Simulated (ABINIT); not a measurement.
# A GW chain in ABINIT: BaS (Fm-3m)

Wanted: ground state, empty states, screening and self-energy for BaS (Fm-3m).

Main program and level: ABINIT 10.8.3; LDA and many-body steps on it, plane waves.

### Step 1. The starting structure

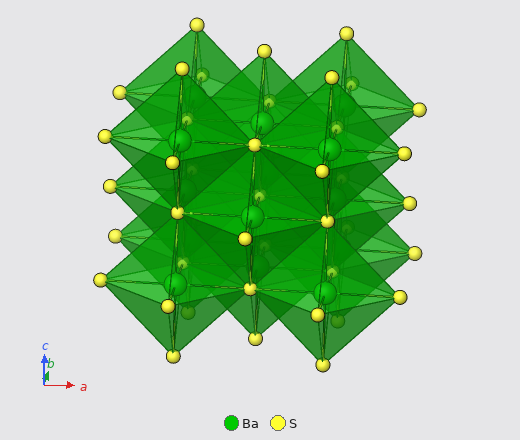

The cell as given, slightly off an axis (barium green, sulfur yellow). This picture shows the conventional cell, with its axes. Some periodic images of atoms are drawn too.

The cell and positions come from the Crystallography Open Database and are kept as given unless a step says otherwise. Spin-orbit coupling is left out unless a step names it.

### Step 2. Ground state

This step: ABINIT 10.8.3; DFT, LDA, plane waves, norm-conserving pseudopotentials.

The ground-state density comes first.

run.abi reads:

```
acell 3*1.0 Angstrom
rprim 
  0.000000000000 3.193750000000 3.193750000000
  3.193750000000 0.000000000000 3.193750000000
  3.193750000000 3.193750000000 0.000000000000
ntypat 2
znucl 56 16
natom 2
typat 1 2
xred 
  0.000000000000 0.000000000000 0.000000000000
  0.500000000000 0.500000000000 0.500000000000
pp_dirpath "pseudos"
pseudos "Ba.upf, S.upf"
ecut 21
ngkpt 6 6 6
nshiftk 1
shiftk 0 0 0
kptopt 1
chksymbreak 0
nband 13
occopt 1
tolvrs 1e-10
nstep 60
prtwf 0
optforces 0
optstress 0
indata_prefix "in"
outdata_prefix "out"
tmpdata_prefix "tmp"
```

Started as:

```sh
$ OMP_NUM_THREADS=1 mpirun -n 4 abinit run.abi > log
```

Numbers of over 12 decimals in the logs are rounded to 6 here.

The program printed:

```text
.Version 10.8.3 of ABINIT. v10.8.2 released Aug 2026.

 Symmetries : space group Fm -3 m (#225); Bravais cF (face-center cubic)
================================================================================
 Values of the parameters that define the memory need of the present run
     intxc =       0    ionmov =       0      iscf =       7    lmnmax =       6
     lnmax =       6     mgfft =      36  mpssoang =       3    mqgrid =    3001
     natom =       2  nloc_mem =       1    nspden =       1   nspinor =       1
    nsppol =       1      nsym =      48    n1xccc =    2501    ntypat =       2
    occopt =       1   xclevel =       1
-    mband =          13        mffmem =           1         mkmem =           4
       mpw =        2030          nfft =       46656          nkpt =          16
================================================================================
  Rough estimation (10% accuracy) of disk space for files :
================================================================================

--------------------------------------------------------------------------------
------------- Echo of variables that govern the present computation ------------
--------------------------------------------------------------------------------
 -outvars: echo values of preprocessed input variables --------
            acell      1.8897261259E+00  1.8897261259E+00  1.8897261259E+00 Bohr

      chksymbreak           0
             ecut      2.10000000E+01 Hartree
-          fftalg         312

              ixc       -1012
              kpt      0.00000000E+00  0.00000000E+00  0.00000000E+00
                       1.66666667E-01  0.00000000E+00  0.00000000E+00
                       3.33333333E-01  0.00000000E+00  0.00000000E+00
                       5.00000000E-01  0.00000000E+00  0.00000000E+00
                       1.66666667E-01  1.66666667E-01  0.00000000E+00
                       3.33333333E-01  1.66666667E-01  0.00000000E+00
                       5.00000000E-01  1.66666667E-01  0.00000000E+00
                      -3.33333333E-01  1.66666667E-01  0.00000000E+00
                      -1.66666667E-01  1.66666667E-01  0.00000000E+00
   [... 5 further rows ...]
                      -3.33333333E-01  3.33333333E-01  1.66666667E-01
                      -3.33333333E-01  5.00000000E-01  1.66666667E-01
         kptrlatt        6    0    0      0    6    0      0    0    6
          kptrlen      5.12113274E+01
P           mkmem           4
            natom           2
            nband          13
            ngfft          36      36      36
             nkpt          16
            nstep          60
             nsym          48
           ntypat           2
              occ      2.000000  2.000000  2.000000  2.000000  2.000000  2.000000
                       2.000000  2.000000  0.000000  0.000000  0.000000  0.000000
                       0.000000
        optforces           0
        optstress           0
            prtwf           0
            rprim      0.0000000000E+00  3.1937500000E+00  3.1937500000E+00
[...]
spgroup         225

           tolvrs      1.00000000E-10

             xred      0.0000000000E+00  0.0000000000E+00  0.0000000000E+00
[...]
znucl       56.00000   16.00000

================================================================================

 chkinp: Checking input parameters for consistency.

================================================================================
== DATASET  1 ==================================================================
-   mpi_nproc: 4, omp_nthreads: 1 (-1 if OMP is not activated)

--- !DatasetInfo
iteration_state: {dtset: 1, }
dimensions: {natom: 2, nkpt: 16, mband: 13, nsppol: 1, nspinor: 1, nspden: 1, mpw: 2030, }
cutoff_energies: {ecut:  21.0, pawecutdg:  -1.0, }
electrons: {nelect:   1.60000000E+01, charge:   0.00000000E+00, occopt:   1.00000000E+00, tsmear:   1.00000000E-02, }

 Real(R)+Recip(G) space primitive vectors, cartesian coordinates (Bohr,Bohr^-1):
 R(1)=  0.0000000  6.0353128  6.0353128  G(1)= -0.0828457  0.0828457  0.0828457
 R(2)=  6.0353128  0.0000000  6.0353128  G(2)=  0.0828457 -0.0828457  0.0828457
 R(3)=  6.0353128  6.0353128  0.0000000  G(3)=  0.0828457  0.0828457 -0.0828457
 Unit cell volume ucvol=  4.3967255E+02 bohr^3
 Angles (23,13,12)=  6.00000000E+01  6.00000000E+01  6.00000000E+01 degrees

 getcut: wavevector=  0.0000  0.0000  0.0000  ngfft=  36  36  36
         ecut(hartree)=     21.000   => boxcut(ratio)=   2.04462

--- Pseudopotential description ------------------------------------------------
- Ba Generated using ONCVPSP code by D. R. Hamann
- 56.00000  10.00000  180309                  znucl, zion, pspdat
12 -1012 2 -1 1912                            pspcod,pspxc,lmax,lloc,mmax
     nproj     2     2     2
  pspatm : epsatm=   25.95172157
         --- l  ekb(1:nproj) -->
[...]
pspatm: atomic psp has been read  and splines computed

- S Generated using ONCVPSP code by D. R. Hamann
- 16.00000   6.00000  180309                  znucl, zion, pspdat
12 -1012 2 -1 1132                            pspcod,pspxc,lmax,lloc,mmax
     nproj     2     2     2
  pspatm : epsatm=    8.64647033
         --- l  ekb(1:nproj) -->
[...]
2   -2.858321   -0.603195
 pspatm: atomic psp has been read  and splines computed

   5.53571070E+02                                ecore*ucvol(ha*bohr**3)
--------------------------------------------------------------------------------

_setup2: Arith. and geom. avg. npw (full set) are    2024.069    2024.057

================================================================================

--- !BeginCycle
iteration_state: {dtset: 1, }
solver: {iscf: 7, nstep: 60, nline: 4, wfoptalg: 0, }
tolerances: {tolvrs: 1.00E-10, }

     iter   Etot(hartree)      deltaE(h)  residm     vres2
 ETOT  1  -39.345362869927    -3.935E+01 2.207E-02 1.157E+02
 ETOT  2  -39.377119259255    -3.176E-02 1.480E-02 2.382E+01
 ETOT  3  -39.384068487205    -6.949E-03 6.597E-04 1.955E-01
 ETOT  4  -39.384114201425    -4.571E-05 2.772E-04 1.442E-03
 ETOT  5  -39.384114348094    -1.467E-07 5.393E-05 1.471E-04
 ETOT  6  -39.384114378538    -3.044E-08 2.310E-05 3.246E-06
 ETOT  7  -39.384114378862    -3.244E-10 2.049E-05 1.253E-07
 ETOT  8  -39.384114378895    -3.298E-11 9.496E-06 1.165E-09
 ETOT  9  -39.384114378895     4.192E-13 8.454E-06 1.167E-11

 At SCF step    9       vres2   =  1.17E-11 < tolvrs=  1.00E-10 =>converged.

--- !ResultsGS
iteration_state: {dtset: 1, }
comment   : Summary of ground state results
lattice_vectors:
- [  0.0000000,   6.0353128,   6.0353128, ]
- [  6.0353128,   0.0000000,   6.0353128, ]
- [  6.0353128,   6.0353128,   0.0000000, ]
lattice_lengths: [   8.53522,    8.53522,    8.53522, ]
lattice_angles: [ 60.000,  60.000,  60.000, ] # degrees, (23, 13, 12)
lattice_volume:   4.3967255E+02
convergence: {deltae:  4.192E-13, res2:  1.167E-11, residm:  8.454E-06, diffor:  0.000E+00, }
etotal    :  -3.93841144E+01
entropy   :   0.00000000E+00
fermie    :   1.28490472E-01
cartesian_stress_tensor: null
pressure_GPa: null
xred      :
- [  0.0000E+00,   0.0000E+00,   0.0000E+00, Ba]
- [  5.0000E-01,   5.0000E-01,   5.0000E-01,  S]
cartesian_forces: null
force_length_stats: {min: null, max: null, mean: null, }

 Integrated electronic density in atomic spheres:
 ------------------------------------------------
 Atom  Sphere_radius  Integrated_density
    1        2.00000          5.25005712
    2        2.00000          3.88546442
================================================================================

 ----iterations are completed or convergence reached----

 Mean square residual over all n,k,spin=   79.903E-09; max=  84.544E-07
 reduced coordinates (array xred) for    2 atoms
       0.000000000000      0.000000000000      0.000000000000
       0.500000000000      0.500000000000      0.500000000000
 rms dE/dt=  0.0000E+00; max dE/dt=  0.0000E+00; dE/dt below (all hartree)
    1       0.000000000000      0.000000000000      0.000000000000
    2       0.000000000000      0.000000000000      0.000000000000

 cartesian coordinates (angstrom) at end:
    1      0.000000     0.000000     0.000000
    2      3.193750     3.193750     3.193750
 length scales=  1.889726125908  1.889726125908  1.889726125908 bohr
              =  1.000000000000  1.000000000000  1.000000000000 angstroms
 prteigrs : about to open file out_EIG
 Fermi (or HOMO) energy (hartree) =   0.12849   Average Vxc (hartree)=  -0.33729
 Eigenvalues (hartree) for nkpt=  16  k points:
 kpt#   1, nband= 13, wtk=  0.00463, kpt=  0.0000  0.0000  0.0000 (reduced coord)
  -0.83003   -0.27821   -0.27821   -0.27821   -0.25031    0.12849    0.12849    0.12849
   0.25058    0.26618    0.26618    0.26618    0.30232
 prteigrs : prtvol=0 or 1, do not print more k-points.

--- !EnergyTerms
iteration_state     : {dtset: 1, }
comment             : Components of total free energy in Hartree
kinetic             :  1.03748933747367E+01
hartree             :  4.57530464122956E+00
xc                  : -9.85663958915368E+00
Ewald energy        : -3.12456541786108E+01
psp_core            :  1.25905306829762E+00
local_psp           : -1.95224739187241E+01
non_local_psp       :  5.03140222332998E+00
total_energy        : -3.93841143788947E+01
total_energy_eV     : -1.07169634832000E+03
band_energy         : -3.26265714020710E+00

== END DATASET(S) ==============================================================
================================================================================

 -outvars: echo values of variables after computation  --------
           etotal     -3.9384114379E+01
            nband          13
             nkpt          16
          spgroup         225
 [... the other variables as echoed above ...]

 Calculation completed.
```

Run time: 11 s. Hardware: 4 MPI ranks of Arm Neoverse N1, shared host; peak memory 0.26 GiB; 41 s of CPU time.

This step gave:

| Item | Value |
| --- | --- |
| total energy | -1071.6963 eV |
| gap | 1.948 eV |
| k of the valence top | 0, 0, 0 |
| k of the conduction bottom | 0.5, 0.5, 0 |
| least direct gap | 2.079 eV |

The gap is indirect, with the least direct gap 0.13 eV higher.

### Step 3. Bands along the symmetry lines

The cheap functional maps the bands first; the places of the edges decide which points the dearer methods must see.

run.abi reads:

```
acell 3*1.0 Angstrom
rprim 
  0.000000000000 3.193750000000 3.193750000000
  3.193750000000 0.000000000000 3.193750000000
  3.193750000000 3.193750000000 0.000000000000
ntypat 2
znucl 56 16
natom 2
typat 1 2
xred 
  0.000000000000 0.000000000000 0.000000000000
  0.500000000000 0.500000000000 0.500000000000
pp_dirpath "pseudos"
pseudos "Ba.upf, S.upf"
ecut 21
iscf -2
irdden 1
kptopt 0
nkpt 50
kpt 
  0.00000000 0.00000000 0.00000000
  0.06250000 0.00000000 0.06250000
  0.12500000 0.00000000 0.12500000
  0.18750000 0.00000000 0.18750000
  0.25000000 0.00000000 0.25000000
  0.31250000 0.00000000 0.31250000
  0.37500000 0.00000000 0.37500000
  0.43750000 0.00000000 0.43750000
  0.50000000 0.00000000 0.50000000
  0.51562500 0.03125000 0.51562500
  0.53125000 0.06250000 0.53125000
  0.54687500 0.09375000 0.54687500
  0.56250000 0.12500000 0.56250000
  0.57812500 0.15625000 0.57812500
  0.59375000 0.18750000 0.59375000
  0.60937500 0.21875000 0.60937500
  0.62500000 0.25000000 0.62500000
  0.37500000 0.37500000 0.75000000
  0.32812500 0.32812500 0.65625000
  0.28125000 0.28125000 0.56250000
  0.23437500 0.23437500 0.46875000
  0.18750000 0.18750000 0.37500000
  0.14062500 0.14062500 0.28125000
  0.09375000 0.09375000 0.18750000
  0.04687500 0.04687500 0.09375000
  0.00000000 0.00000000 0.00000000
  0.06250000 0.06250000 0.06250000
  0.12500000 0.12500000 0.12500000
  0.18750000 0.18750000 0.18750000
  0.25000000 0.25000000 0.25000000
  0.31250000 0.31250000 0.31250000
  0.37500000 0.37500000 0.37500000
  0.43750000 0.43750000 0.43750000
  0.50000000 0.50000000 0.50000000
  0.50000000 0.46875000 0.53125000
  0.50000000 0.43750000 0.56250000
  0.50000000 0.40625000 0.59375000
  0.50000000 0.37500000 0.62500000
  0.50000000 0.34375000 0.65625000
  0.50000000 0.31250000 0.68750000
  0.50000000 0.28125000 0.71875000
  0.50000000 0.25000000 0.75000000
  0.50000000 0.21875000 0.71875000
  0.50000000 0.18750000 0.68750000
  0.50000000 0.15625000 0.65625000
  0.50000000 0.12500000 0.62500000
  0.50000000 0.09375000 0.59375000
  0.50000000 0.06250000 0.56250000
  0.50000000 0.03125000 0.53125000
  0.50000000 0.00000000 0.50000000
istwfk *1
nband 15
nbdbuf 2
tolwfr 1e-08
nstep 40
prtwf 0
prtvol 0
indata_prefix "in"
outdata_prefix "out"
tmpdata_prefix "tmp"
```

The program printed:

```text
.Version 10.8.3 of ABINIT. v10.8.2 released Aug 2026.

 Symmetries : space group Fm -3 m (#225); Bravais cF (face-center cubic)
[... echo of the input left out ...]
== DATASET  1 ==================================================================
-   mpi_nproc: 4, omp_nthreads: 1 (-1 if OMP is not activated)

--- !DatasetInfo
iteration_state: {dtset: 1, }
dimensions: {natom: 2, nkpt: 50, mband: 15, nsppol: 1, nspinor: 1, nspden: 1, mpw: 2085, }
cutoff_energies: {ecut:  21.0, pawecutdg:  -1.0, }
electrons: {nelect:   1.60000000E+01, charge:   0.00000000E+00, occopt:   1.00000000E+00, tsmear:   1.00000000E-02, }

 Real(R)+Recip(G) space primitive vectors, cartesian coordinates (Bohr,Bohr^-1):
 R(1)=  0.0000000  6.0353128  6.0353128  G(1)= -0.0828457  0.0828457  0.0828457
 R(2)=  6.0353128  0.0000000  6.0353128  G(2)=  0.0828457 -0.0828457  0.0828457
 R(3)=  6.0353128  6.0353128  0.0000000  G(3)=  0.0828457  0.0828457 -0.0828457
 Unit cell volume ucvol=  4.3967255E+02 bohr^3
 Angles (23,13,12)=  6.00000000E+01  6.00000000E+01  6.00000000E+01 degrees

 getcut: wavevector=  0.0000  0.0000  0.0000  ngfft=  36  36  36
         ecut(hartree)=     21.000   => boxcut(ratio)=   2.04462

--- Pseudopotential description ------------------------------------------------
- Ba Generated using ONCVPSP code by D. R. Hamann
- 56.00000  10.00000  180309                  znucl, zion, pspdat
12 -1012 2 -1 1912                            pspcod,pspxc,lmax,lloc,mmax
     nproj     2     2     2
  pspatm : epsatm=   25.95172157
         --- l  ekb(1:nproj) -->
             0    6.668455    0.685657
             1    5.046948    0.410312
             2    2.551809    0.419281
 pspatm: atomic psp has been read  and splines computed

- S Generated using ONCVPSP code by D. R. Hamann
- 16.00000   6.00000  180309                  znucl, zion, pspdat
12 -1012 2 -1 1132                            pspcod,pspxc,lmax,lloc,mmax
     nproj     2     2     2
  pspatm : epsatm=    8.64647033
         --- l  ekb(1:nproj) -->
[...]
pspatm: atomic psp has been read  and splines computed

--------------------------------------------------------------------------------

================================================================================
 prteigrs : about to open file out_EIG
 Non-SCF case, kpt    1 (  0.00000  0.00000  0.00000), residuals and eigenvalues=
  5.65E-09  3.69E-09  4.09E-09  9.39E-09  8.32E-09  6.55E-09  6.71E-09  3.17E-09
  6.74E-09  1.70E-09  2.85E-09  9.96E-09  3.21E-09  3.41E-09  1.42E-08
 -8.3003E-01 -2.7821E-01 -2.7821E-01 -2.7821E-01 -2.5031E-01  1.2849E-01
  1.2849E-01  1.2849E-01  2.5058E-01  2.6618E-01  2.6618E-01  2.6618E-01
[...]
Non-SCF case, kpt    2 (  0.06250  0.00000  0.06250), residuals and eigenvalues=
  4.86E-09  1.69E-09  3.09E-09  5.36E-09  5.49E-09  4.92E-09  1.09E-09  1.66E-09
[...]
5.28E-09  1.08E-09  2.38E-09  3.31E-09  1.23E-09  6.87E-10  8.53E-10  4.05E-09
  4.81E-09  2.94E-09  2.73E-09  5.15E-09  3.82E-09  3.93E-09  8.39E-09
[...]
Non-SCF case, kpt   49 (  0.50000  0.03125  0.53125), residuals and eigenvalues=
[...]
Non-SCF case, kpt   50 (  0.50000  0.00000  0.50000), residuals and eigenvalues=
[...]
-8.2788E-01 -2.9672E-01 -2.8551E-01 -2.8551E-01 -2.4669E-01  1.0942E-01
  1.2368E-01  1.2368E-01  2.0008E-01  3.4389E-01  3.4543E-01  4.0259E-01
[...]
--- !ResultsGS
iteration_state: {dtset: 1, }
comment   : Summary of ground state results
lattice_vectors:
- [  0.0000000,   6.0353128,   6.0353128, ]
- [  6.0353128,   0.0000000,   6.0353128, ]
- [  6.0353128,   6.0353128,   0.0000000, ]
lattice_lengths: [   8.53522,    8.53522,    8.53522, ]
lattice_angles: [ 60.000,  60.000,  60.000, ] # degrees, (23, 13, 12)
lattice_volume:   4.3967255E+02
convergence: {deltae:  0.000E+00, res2:  0.000E+00, residm:  9.991E-09, diffor:  0.000E+00, }
etotal    :  -3.93841144E+01
entropy   :   0.00000000E+00
fermie    :   1.28490472E-01
cartesian_stress_tensor: null
pressure_GPa: null
xred      :
- [  0.0000E+00,   0.0000E+00,   0.0000E+00, Ba]
- [  5.0000E-01,   5.0000E-01,   5.0000E-01,  S]
cartesian_forces: null
force_length_stats: {min: null, max: null, mean: null, }

 Integrated electronic density in atomic spheres:
 ------------------------------------------------
 Atom  Sphere_radius  Integrated_density
[...]
================================================================================

 ----iterations are completed or convergence reached----

 Mean square residual over all n,k,spin=   46.636E-10; max=  99.913E-10
 reduced coordinates (array xred) for    2 atoms
       0.000000000000      0.000000000000      0.000000000000
       0.500000000000      0.500000000000      0.500000000000

 cartesian coordinates (angstrom) at end:
    1      0.000000     0.000000     0.000000
    2      3.193750     3.193750     3.193750
 length scales=  1.889726125908  1.889726125908  1.889726125908 bohr
              =  1.000000000000  1.000000000000  1.000000000000 angstroms
 prteigrs : about to open file out_EIG
 Eigenvalues (hartree) for nkpt=  50  k points:
 kpt#   1, nband= 15, wtk=  1.00000, kpt=  0.0000  0.0000  0.0000 (reduced coord)
[...]
kpt#   2, nband= 15, wtk=  1.00000, kpt=  0.0625  0.0000  0.0625 (reduced coord)
[...]
kpt#   3, nband= 15, wtk=  1.00000, kpt=  0.1250  0.0000  0.1250 (reduced coord)
[...]
kpt#  49, nband= 15, wtk=  1.00000, kpt=  0.5000  0.0313  0.5313 (reduced coord)
  -0.82788   -0.29662   -0.28620   -0.28562   -0.24573    0.10938    0.12203    0.12311
   0.20178    0.34475    0.34797    0.39631    0.40262    0.40363    0.43675
 kpt#  50, nband= 15, wtk=  1.00000, kpt=  0.5000  0.0000  0.5000 (reduced coord)
  -0.82788   -0.29672   -0.28551   -0.28551   -0.24669    0.10942    0.12368    0.12368
   0.20008    0.34389    0.34543    0.40259    0.40259    0.40410    0.43176

== END DATASET(S) ==============================================================
================================================================================

 -outvars: echo values of variables after computation  --------
            nband          15
             nkpt          50
          spgroup         225
 [... the other variables as echoed above ...]

 Calculation completed.
```

Run time: 18 s. Hardware: 4 MPI ranks; peak memory 0.26 GiB; 65 s of CPU time.

Numbers from this step:

```
gap                        : 1.948 eV
k of the valence top       : 0, 0, 0
k of the conduction bottom : 0.5, 0, 0.5
least direct gap           : 2.079 eV
```

The gap is 1.948 eV, as in the run before at this level.

Electronic bands along the path, in eV, zero at the top of the highest filled band; v1 is the highest filled band, c1 the lowest empty one:

```tsv
point	v4	v3	v2	v1	c1	c2	c3	c4
Γ	-10.31	0.00	0.00	0.00	3.32	3.75	3.75	3.75
X	-10.21	-0.52	-0.13	-0.13	1.95	5.86	5.90	7.46
U	-9.70	-0.97	-0.60	-0.54	3.14	5.82	6.52	6.67
jump to K	-9.70	-0.97	-0.60	-0.54	3.14	5.82	6.52	6.67
Γ	-10.31	0.00	0.00	0.00	3.32	3.75	3.75	3.75
L	-9.05	-1.99	-1.08	-1.08	5.43	5.45	6.23	6.23
W	-9.66	-1.13	-0.49	-0.49	4.14	4.14	6.22	6.76
X	-10.21	-0.52	-0.13	-0.13	1.95	5.86	5.90	7.46
```

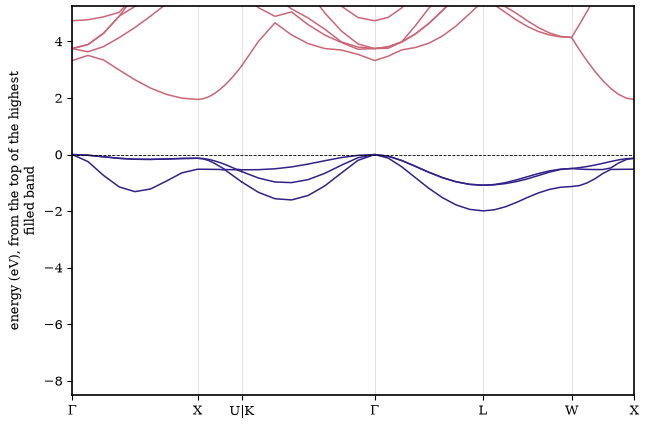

Electronic bands along the path; lines of filled and empty bands in two colours.

(Continued in part 2 of 2.)

[Paths, hosts, dates, memory and timing lines, banners, echoed tables and standing remarks are left out of the program output.]

[Logs are printed without paths, hosts, clocks, repeated set-up lines and the standing remarks that a program may print on its own settings, such as how far it seeks lower states.]

[Runs of the session that timed out or met a known fault of the program may be left out.]

[Hosts, paths, dates, database ids (printed as entryN), source tags and the programs' standing remarks are cut or masked in the printed files.]

[G0W0 gaps are taken among the corrected bands and points alone; a level outside them can change the order at an edge.]

[Where the unnamed code stands beside ABINIT at settings called matched, ABINIT's density can come from a denser mesh and the files from another edition; pairs whose starting gaps differed by over 0.03 eV were left out, so agreement reads better than it is.]
